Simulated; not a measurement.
**Quasiparticle gap of Bi4Te3Se3 (quasi-random alloy, started on the Bi2Te3 lattice) (P1)**

Wanted: the gap of Bi4Te3Se3 (quasi-random alloy, started on the Bi2Te3 lattice) (P1) with a many-body correction, and the time that it takes.

Main program and level: unnamed code; PBEsol, then G0W0 on it, plane waves, PAW.

### 1. Set-up

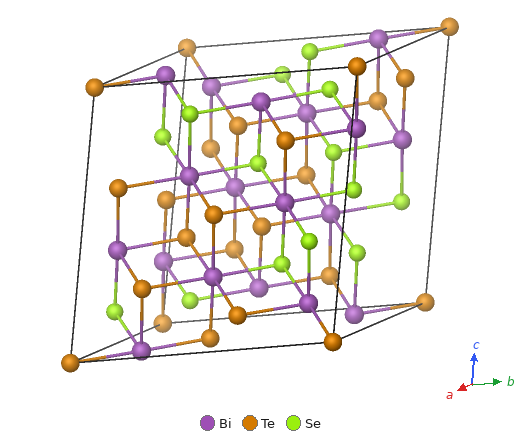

The cell as given, slightly off an axis (bismuth purple, tellurium orange, selenium green). Some periodic images of atoms are drawn too.

The start is a generated structure, not a measured one. Spin-orbit coupling is left out unless a step names it.

The logs state that the PAW files were generated under PBE.

### 2. Relaxing the structure

The structure is relaxed first.

This step: DFT, PBEsol-D3(BJ), plane waves, PAW; PAW set soft_1.

Input file input.yaml:

```yaml
crystal:
  lattice:
    - [0.0, -2.482771455, 9.9670034506]
    - [10.7507157592, 3.7241571825, 0.0]
    - [-2.1501431518, 11.1724715476, 0.0]
  atoms:
    - { symbol: Bi, position: [0.2, 0.05, 0.25] }
    - { symbol: Bi, position: [0.2, 0.925, 0.625] }
    - { symbol: Bi, position: [0.2, 0.8, 0.0] }
    - { symbol: Bi, position: [0.2, 0.675, 0.375] }
    - { symbol: Bi, position: [0.2, 0.55, 0.75] }
    - { symbol: Bi, position: [0.2, 0.425, 0.125] }
    - { symbol: Bi, position: [0.2, 0.3, 0.5] }
    - { symbol: Bi, position: [0.2, 0.175, 0.875] }
    - { symbol: Bi, position: [0.8, 0.075, 0.375] }
    - { symbol: Bi, position: [0.8, 0.95, 0.75] }
    - { symbol: Bi, position: [0.8, 0.825, 0.125] }
    - { symbol: Bi, position: [0.8, 0.7, 0.5] }
    - { symbol: Bi, position: [0.8, 0.575, 0.875] }
    - { symbol: Bi, position: [0.8, 0.45, 0.25] }
    - { symbol: Bi, position: [0.8, 0.325, 0.625] }
    - { symbol: Bi, position: [0.8, 0.2, 0.0] }
    - { symbol: Te, position: [0.0, 0.0, 0.0] }
    - { symbol: Se, position: [0.0, 0.875, 0.375] }
    - { symbol: Te, position: [0.0, 0.75, 0.75] }
    - { symbol: Te, position: [0.0, 0.625, 0.125] }
    - { symbol: Te, position: [0.0, 0.5, 0.5] }
    - { symbol: Se, position: [0.0, 0.375, 0.875] }
    - { symbol: Te, position: [0.0, 0.25, 0.25] }
    - { symbol: Te, position: [0.0, 0.125, 0.625] }
    - { symbol: Se, position: [0.6285, 0.0261875, 0.1309375] }
    - { symbol: Se, position: [0.6285, 0.9011875, 0.5059375] }
    - { symbol: Se, position: [0.6285, 0.7761875, 0.8809375] }
    - { symbol: Se, position: [0.6285, 0.6511875, 0.2559375] }
    - { symbol: Se, position: [0.6285, 0.5261875, 0.6309375] }
    - { symbol: Te, position: [0.6285, 0.4011875, 0.0059375] }
    - { symbol: Te, position: [0.6285, 0.2761875, 0.3809375] }
    - { symbol: Se, position: [0.6285, 0.1511875, 0.7559375] }
    - { symbol: Te, position: [0.3715, 0.0988125, 0.4940625] }
    - { symbol: Te, position: [0.3715, 0.9738125, 0.8690625] }
    - { symbol: Se, position: [0.3715, 0.8488125, 0.2440625] }
    - { symbol: Se, position: [0.3715, 0.7238125, 0.6190625] }
    - { symbol: Se, position: [0.3715, 0.5988125, 0.9940625] }
    - { symbol: Te, position: [0.3715, 0.4738125, 0.3690625] }
    - { symbol: Te, position: [0.3715, 0.3488125, 0.7440625] }
    - { symbol: Se, position: [0.3715, 0.2238125, 0.1190625] }
kpoints:
  mp_grid: { grid: [2, 2, 2] }
hamiltonian:
  xc: pbesol
  dispersion: d3bj
  pseudopotentials: { kind: paw, paw: { folder: soft_1 }, xc_functional: pbe }
scf:
  occupations: { method: fermi_dirac, width: 0.02 }
relax:
  f_tol: 0.02
  max_steps: 100
  cell: {}
```

Started as:

```bash
> dft run input.yaml --threads 2 --pin off --max-ram 92160MiB --backend cuda --events-out ev --progress --plain --runs-dir out --devices 1 --max-vram 13GiB
```

Numbers of over 12 decimals in the logs are rounded to 6 here.

The program printed:

```text
GPUs: using 1 of 1 available (devices: 1).
Engine: dft, x86_64-unknown-linux-gnu
Pseudopotentials: kind: paw
Pseudopotential: Bi, paw, valence charge 15, recommended cutoff 420 eV (normal), soft_1/Bi.paw
Pseudopotential: Te, paw, valence charge 16, recommended cutoff 420 eV (normal), soft_1/Te.paw
Pseudopotential: Se, paw, valence charge 16, recommended cutoff 420 eV (normal), soft_1/Se.paw
Functional definition: PBEsol
  exchange = pbesol_x
  correlation = pbesol_c
device memory: the entry about to start is reckoned to put 8.4 GiB on a device that reports 46.1 GiB free (of which the cap on the GPU budget leaves the run 13.0 GiB)
GPU FFT provider: cuFFT
GPU libraries: cuBLAS 13.8.2, cuFFT 12.4.0, cuSOLVER 12.3.4
Crystal: 40 atoms, lattice volume = 1276.968 Å³
Basis set: ecut = 420 eV, 24917 PW (Γ), exchange–correlation on 144×160×160 points (8 copies of the dense FFT grid, shifted against one another)
Bands: 375, of which v1, the nominal top of the filled ones, is band 312 counted from 1 (311 counted from 0)
Symmetry: 1 space group operations
Space group: P1 (ITA 1), of the structure as read, at distance tolerance 1.1e-4 Å
k-points: 8
Non-local potential: Bi, projectors of the file, l = 0: 2, l = 1: 2, l = 2: 2, l = 3: 1
Non-local potential: Te, projectors of the file, l = 0: 2, l = 1: 2, l = 2: 2, l = 3: 1
Non-local potential: Se, projectors of the file, l = 0: 2, l = 1: 2, l = 2: 3, l = 3: 1
PAW form: soft (Blöchl's): semilocal exchange-correlation on the pseudo side does not see the compensation charge
PAW frozen core: Bi, regenerated for the run's functional, and the local potential with it (the file was generated under x = pbe(κ = 0.804, μ = 0.219515), c = pbe(β = 0.066725))
PAW frozen core: Te, regenerated for the run's functional, and the local potential with it (the file was generated under x = pbe(κ = 0.804, μ = 0.219515), c = pbe(β = 0.066725))
PAW frozen core: Se, regenerated for the run's functional, and the local potential with it (the file was generated under x = pbe(κ = 0.804, μ = 0.219515), c = pbe(β = 0.066725))
PAW one-centre angular grid: Bi, 590 points (default); XC on 64 Gauss nodes
PAW one-centre angular grid: Te, 590 points (default); XC on 64 Gauss nodes
PAW one-centre angular grid: Se, 590 points (default); XC on 64 Gauss nodes
Initial density: superposition of atomic densities (chi_scale 0.1, normalization cell, long waves kept (reshape's long-wave potential 0.73 eV rms))
Initial wavefunctions: pseudopotential atomic-orbital guess
GPU buffer pool allocated for 460800 grid points (all kernels)
GPU transforms: local potential and band sums: pruned to the plane-wave sphere, on 72×80×80
Functional: x = pbesol(κ = 0.804, μ = 0.123457), c = pbesol(β = 0.046)
SCF iter   1: F=—  HF=-343866.069416 eV  |F-HF|=—  |Δ(HF+E_count)|=         —  Δρ=4.09e-2  dr2=1.70e2  ethr=3.10e-3  ⟨swp⟩=6.8  Hψ=11923  notcnv=0  defer=207
preconditioner: auto → Resta (q_TF=auto, 2.421 Å⁻¹)  ε∞=4.3  [insulator: Δε(μ)=0.205 eV  Ē_g=8.599 eV  σ=0.020 eV  W_gap=0.99  n_scr=306 (ndim 8)  ℏωp=15.6 eV  f_vac=0.015  D(μ)=0.18/eV (n_scr^D=0)  ε∞_Penn≈4.3]
SCF iter   2: F=—  HF=-343851.537365 eV  |F-HF|=—  |Δ(HF+E_count)|=    1.45e1  Δρ=2.43e-2  dr2=3.35e1  ethr=3.10e-3  ⟨swp⟩=4.4  Hψ=6178  notcnv=0  defer=426
SCF iter   3: F=—  HF=-343847.100466 eV  |F-HF|=—  |Δ(HF+E_count)|=    4.44e0  Δρ=1.08e-2  dr2=1.64e0  ethr=3.10e-3  ⟨swp⟩=3.0  Hψ=3596  notcnv=0  defer=440
SCF iter   4: F=—  HF=-343846.769629 eV  |F-HF|=—  |Δ(HF+E_count)|=   3.31e-1  Δρ=3.12e-3  dr2=3.55e-1  ethr=2.62e-4  ⟨swp⟩=4.1  Hψ=4800  notcnv=0  defer=440
SCF iter   5: F=—  HF=-343846.726608 eV  |F-HF|=—  |Δ(HF+E_count)|=   4.30e-2  Δρ=1.16e-3  dr2=5.81e-2  ethr=5.69e-5  ⟨swp⟩=4.0  Hψ=5191  notcnv=0  defer=440
SCF iter   6: F=—  HF=-343846.721389 eV  |F-HF|=—  |Δ(HF+E_count)|=   5.22e-3  Δρ=4.69e-4  dr2=6.68e-3  ethr=9.31e-6  ⟨swp⟩=2.1  Hψ=5233  notcnv=0  defer=440
SCF iter   7: F=—  HF=-343846.721792 eV  |F-HF|=—  |Δ(HF+E_count)|=   4.03e-4  Δρ=1.94e-4  dr2=1.46e-3  ethr=1.07e-6  ⟨swp⟩=2.0  Hψ=5056  notcnv=0  defer=440
SCF iter   8: F=—  HF=-343846.721121 eV  |F-HF|=—  |Δ(HF+E_count)|=   6.71e-4  Δρ=7.35e-5  dr2=1.28e-4  ethr=2.34e-7  ⟨swp⟩=2.0  Hψ=4992  notcnv=0  defer=440
SCF iter   9: F=—  HF=-343846.720811 eV  |F-HF|=—  |Δ(HF+E_count)|=   3.10e-4  Δρ=3.03e-5  dr2=3.97e-5  ethr=2.06e-8  ⟨swp⟩=2.0  Hψ=4993  notcnv=0  defer=440
SCF iter  10: F=—  HF=-343846.723347 eV  |F-HF|=—  |Δ(HF+E_count)|=   2.54e-3  Δρ=1.37e-5  dr2=7.04e-6  ethr=6.36e-9  ⟨swp⟩=2.0  Hψ=5201  notcnv=0  defer=440
SCF iter  11: F=—  HF=-343846.723348 eV  |F-HF|=—  |Δ(HF+E_count)|=   1.22e-6  Δρ=5.35e-6  dr2=6.01e-7  ethr=1.13e-9  ⟨swp⟩=2.0  Hψ=5002  notcnv=0  defer=440
SCF iter  12: F=—  HF=-343846.723349 eV  |F-HF|=—  |Δ(HF+E_count)|=   5.24e-7  Δρ=2.45e-6  dr2=1.84e-7  ethr=1.60e-11  ⟨swp⟩=4.0  Hψ=10520  notcnv=0
SCF iter  13: F=-343846.723349 eV  HF=-343846.723349 eV  |F-HF|=5.12e-9  |Δ(HF+E_count)|=   8.78e-8  Δρ=8.92e-7  dr2=2.98e-8  ethr=1.60e-11  ⟨swp⟩=4.0  Hψ=10517  notcnv=0
SCF 1 converged in 13 iterations: F = -343846.723349 eV  dr2 = 2.98e-8
[...]
E_local      = -70619.576629  (includes V_loc(G=0)·N_el)
  E_nonlocal   = 3167.177899
  E_hartree    = 33602.540775
  E_xc         = -4904.032598
  E_vxc        = -4430.110920  (∫ρ·V_xc dr)
  E_paw        = -248284.329649  (= ΣΔE_a)
  E_vpaw       = -11719.931442  (= ΣTr[D̂ρ^β])
  E_aug_tail   = -0.000059  (compensation charges beyond the density's cutoff)
  E_ewald      = -64272.093307
  E_disp       = -17.298033  (pairwise vdW)
  E_core_change = 18.035865  (= ΣΔE_core)
  E_smearing   = -0.001128  (= −TS)
  E_closure    = 0.000000  (closes the sum)
  Σ components = -343849.255188   (vs F -343849.255188, Δ=0.00e0)
--- Forces (eV/Å), atoms counted from 1 ---
  atom   1  Bi     0.00423911    -0.00237504    -0.00186388
  atom   2  Bi    -0.00157745     0.00248313    -0.00458432
  atom   3  Bi    -0.00529834     0.00487644    -0.00070129
  atom   4  Bi    -0.00123704    -0.00503241    -0.00693574
  atom   5  Bi     0.00462640    -0.00186387    -0.00252730
  atom   6  Bi     0.00512798    -0.00188852    -0.00203516
  atom   7  Bi     0.00055645    -0.00268180    -0.00047039
  atom   8  Bi    -0.00088114     0.00381747    -0.00398092
  atom   9  Bi    -0.00151142    -0.00010901    -0.00426287
  atom  10  Bi    -0.00115527    -0.00190655    -0.00432545
  atom  11  Bi     0.00229995     0.00139921    -0.00595323
  atom  12  Bi    -0.00069486     0.00279884     0.00072127
  atom  13  Bi     0.00940204    -0.00411632    -0.00509489
  atom  14  Bi     0.00415908     0.00339285    -0.00269537
  atom  15  Bi    -0.00539346     0.00340437    -0.00720550
  atom  16  Bi    -0.00338082    -0.00288032     0.00070661
  atom  17  Te    -0.00094804    -0.00158877     0.00425364
  atom  18  Se    -0.00107567     0.00436677     0.00929954
  atom  19  Te    -0.00118823     0.00123745     0.00423776
  atom  20  Te    -0.00176388     0.00104030     0.00192695
  atom  21  Te     0.00012041    -0.00190126    -0.00202443
  atom  22  Se     0.00197925    -0.00313740     0.00841550
  atom  23  Te    -0.00055701     0.00347455     0.00565962
  atom  24  Te     0.00196348    -0.00231624     0.01511536
[...]
atom  33  Te     0.00023961     0.00135205     0.00182315
  atom  34  Te     0.00169390    -0.00373166     0.00089067
  atom  35  Se     0.00208516    -0.00357940     0.00161524
  atom  36  Se    -0.00004882     0.00631253    -0.00055491
  atom  37  Se     0.00005942     0.00386684     0.00133145
  atom  38  Te    -0.00358051     0.00210606     0.00102072
  atom  39  Te    -0.00058094    -0.00053008     0.00308933
  atom  40  Se    -0.00499309    -0.00265190    -0.00178904
  max |Σ_I F_I| component: 5.12e-6 eV/Å
--- Stress (GPa, compression-positive) ---
       -0.001292       0.000508      -0.000813
        0.000508      -0.002145      -0.001737
       -0.000813      -0.001737       0.005180
  P = ⅓ Tr σ = 0.0006 GPa (0.006 kbar)
--- Band table (eV; the first three rows and the last of 8) ---
  k-point 0: bands = [... 308 lower, 9.3646, 9.4214, 9.5682, 9.9995, 10.1479, 10.5183, 10.7800, 10.7891, ... 59 higher]
  k-point 1: bands = [... 308 lower, 9.4049, 9.4830, 9.5382, 9.6090, 10.6594, 10.7046, 10.8006, 10.8539, ... 59 higher]
  k-point 2: bands = [... 308 lower, 9.2087, 9.3221, 9.3895, 9.4216, 10.8540, 10.9300, 11.1909, 11.2258, ... 59 higher]
  k-point 7: bands = [... 308 lower, 9.2359, 9.3523, 9.4137, 9.5626, 10.5129, 10.8921, 11.0161, 11.0561, ... 59 higher]
--- Relaxed structure (6 steps of the walk, 6 accepted, 1 SCFs on fresh bases) ---
  F+E_penalty+E_count = -343849.25518765 eV   max|allowed force component| = 1.512e-2 eV/Å   (the final SCF, on the basis selected at the relaxed cell)
  cell:  # Å, volume = 1171.6176 Å³
    - [0.000423244, -2.423409, 9.578981]
    - [10.495689, 3.636058, 0.000691972]
    - [-2.104380, 10.923308, 0.00438483]
  atoms:
    - { symbol: Bi, position: [0.203543, 0.043909, 0.248945] }
    - { symbol: Bi, position: [0.203339, 0.918298, 0.622552] }
    - { symbol: Bi, position: [0.219078, 0.798298, 0.00859896] }
    - { symbol: Bi, position: [0.209154, 0.686015, 0.380173] }
    - { symbol: Bi, position: [0.210180, 0.552717, 0.757875] }
    - { symbol: Bi, position: [0.205645, 0.423244, 0.118055] }
    - { symbol: Bi, position: [0.210726, 0.299069, 0.499174] }
    - { symbol: Bi, position: [0.204390, 0.180115, 0.877724] }
    - { symbol: Bi, position: [0.791206, 0.063448, 0.369901] }
    - { symbol: Bi, position: [0.779041, 0.946463, 0.743707] }
    - { symbol: Bi, position: [0.788174, 0.825755, 0.124481] }
    - { symbol: Bi, position: [0.792762, 0.703881, 0.494580] }
    - { symbol: Bi, position: [0.788900, 0.572950, 0.871792] }
    - { symbol: Bi, position: [0.790274, 0.457690, 0.251266] }
    - { symbol: Bi, position: [0.794886, 0.328659, 0.632820] }
    - { symbol: Bi, position: [0.792104, 0.199290, -0.0049656] }
    - { symbol: Te, position: [-0.00397028, -0.00495694, -0.00678541] }
    - { symbol: Se, position: [-0.00479886, 0.873860, 0.370059] }
    - { symbol: Te, position: [-0.00390569, 0.751586, 0.753765] }
    - { symbol: Te, position: [0.00252955, 0.625632, 0.126403] }
    - { symbol: Te, position: [0.00496047, 0.502298, 0.505194] }
    - { symbol: Se, position: [-0.00312043, 0.376873, 0.876186] }
    - { symbol: Te, position: [-0.00494437, 0.249989, 0.247139] }
    - { symbol: Te, position: [-0.00587294, 0.123312, 0.624124] }
    - { symbol: Se, position: [0.628939, 0.028154, 0.126471] }
    - { symbol: Se, position: [0.624222, 0.896364, 0.501773] }
    - { symbol: Se, position: [0.628842, 0.770288, 0.885599] }
    - { symbol: Se, position: [0.626343, 0.655687, 0.256297] }
    - { symbol: Se, position: [0.631798, 0.533765, 0.628611] }
    - { symbol: Te, position: [0.607272, 0.399166, 0.00892384] }
    - { symbol: Te, position: [0.618054, 0.272234, 0.380573] }
    - { symbol: Se, position: [0.628783, 0.153508, 0.754667] }
    - { symbol: Te, position: [0.389700, 0.092457, 0.497176] }
    - { symbol: Te, position: [0.387985, 0.978388, 0.867151] }
    - { symbol: Se, position: [0.375633, 0.851065, 0.245736] }
    - { symbol: Se, position: [0.370820, 0.721842, 0.624480] }
    - { symbol: Se, position: [0.374896, 0.598840, 0.997307] }
    - { symbol: Te, position: [0.385782, 0.481665, 0.367588] }
    - { symbol: Te, position: [0.391736, 0.351532, 0.744440] }
    - { symbol: Se, position: [0.364919, 0.216651, 0.120445] }
[key lines of the parts left out:]
SCF converged after 6 iterations
Free energy (F): -343849.255188 eV
Fermi energy:    10.073702 eV
```

It took 43 s on 1 × NVIDIA H100 80GB HBM3 (shared by 6 runs) with 2 threads of AMD EPYC 7R13 (Zen 3), shared host; peak memory 1.4 GiB; 60 s of CPU time.

The steps of the relaxation:

| step | energy less that of the first step (eV) | largest force component (eV/Å) | pressure (GPa) | volume (Å³) |
| --- | --- | --- | --- | --- |
| 1 | 0.0000 | 1.1186 | -3.95 | 1276.97 |
| 2 | -1.4865 | 1.1425 | 3.51 | 1139.57 |
| 3 | -2.4884 | 0.2060 | -0.68 | 1185.63 |
| 4 | -2.5380 | 0.0526 | -0.07 | 1173.62 |
| 5 | -2.5416 | 0.0288 | 0.03 | 1170.97 |
| 6 | -2.5427 | 0.0151 | 0.00 | 1171.62 |
| 7* | -2.5318 | 0.0151 | 0.00 | 1171.62 |

Relaxation steps marked * repeat the geometry before them on a plane-wave basis chosen anew for their cell, so energy and pressure can jump there.

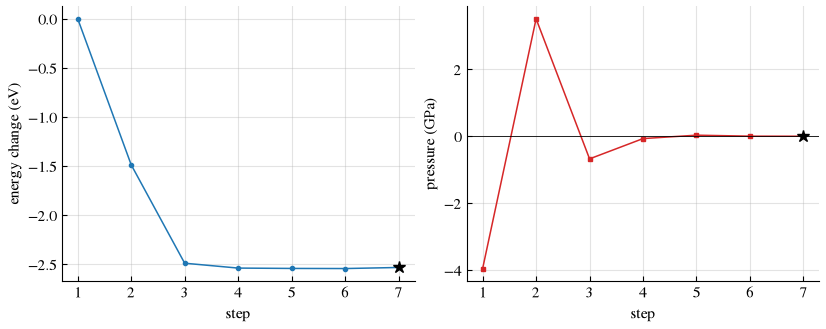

Energy and pressure along the relaxation. Stars mark steps on a basis chosen anew.

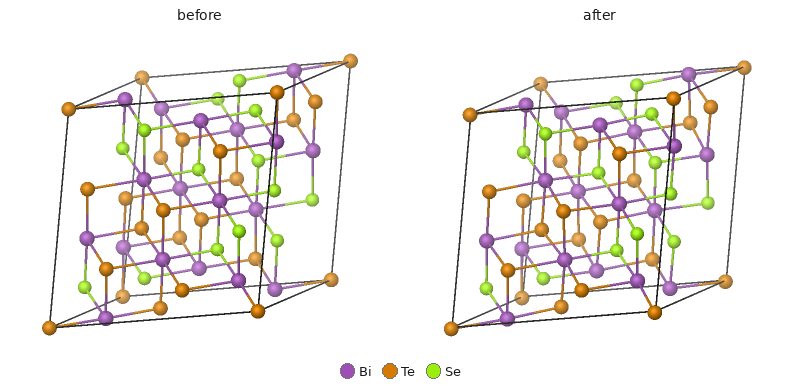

Before and after, at one scale.

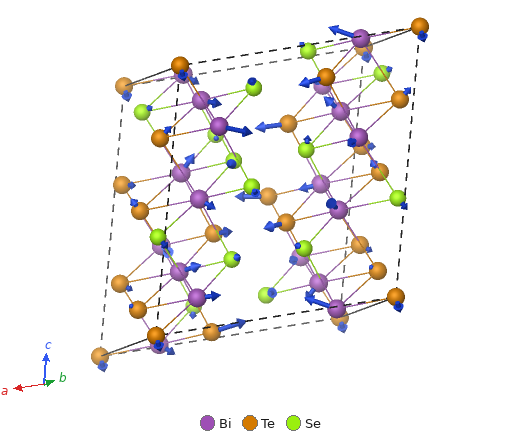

Displacements in the relaxation, exaggerated, measured against the changing cell; the longest in the cell stands for 0.22 Å. Some periodic images of atoms are drawn too.

| cell as run | before | after | change |
| --- | --- | --- | --- |
| a (Å) | 10.272 | 9.881 | -3.8 % |
| b (Å) | 11.377 | 11.108 | -2.4 % |
| c (Å) | 11.377 | 11.124 | -2.2 % |
| β (°) | 103.73 | 103.91 | +0.2 % |
| γ (°) | 94.54 | 94.60 | +0.1 % |
| volume (Å³/atom) | 31.92 | 29.29 | -8.3 % |

The atoms that moved most (Å, as changes of fractional coordinates times the final cell):

| atom | dx | dy | dz | length |
| --- | --- | --- | --- | --- |
| Te30 | -0.028 | 0.077 | -0.203 | 0.219 |
| Bi10 | -0.024 | -0.031 | -0.201 | 0.205 |
| Te39 | 0.028 | -0.035 | 0.194 | 0.199 |
| Te33 | -0.073 | -0.033 | 0.174 | 0.192 |
| Bi3 | -0.036 | 0.042 | 0.183 | 0.191 |
| Te34 | 0.052 | -0.044 | 0.158 | 0.172 |
| Te38 | 0.086 | -0.022 | 0.137 | 0.163 |
| Bi9 | -0.111 | -0.076 | -0.084 | 0.159 |

The program's warnings for this run: band table not solved further.

[end of part 1 of 3]

[Paths, hosts, dates, memory and timing lines, banners, echoed tables and standing remarks are left out of the program output.]

[Logs are printed without paths, hosts, clocks, repeated set-up lines and the standing remarks that a program may print on its own settings, such as how far it seeks lower states.]

[Runs of the session that timed out or met a known fault of the program may be left out.]

[Cells called generated may have been cut or substituted from an entry of the Crystallography Open Database or the Materials Project.]

[Hosts, paths, dates, database ids (printed as entryN), source tags and the programs' standing remarks are cut or masked in the printed files.]

[Where an RPA ε∞ is given, it is that of the G0W0 mesh and is not shown converged in it. Names of k-points follow the symmetry that the program found, which can be lower than the space group named. Band edges on a path are those of the sampled points; other points can move an edge, and change direct to indirect where valleys lie close.]

[Hybrid gaps are those of their k-mesh and are not shown converged in it.]
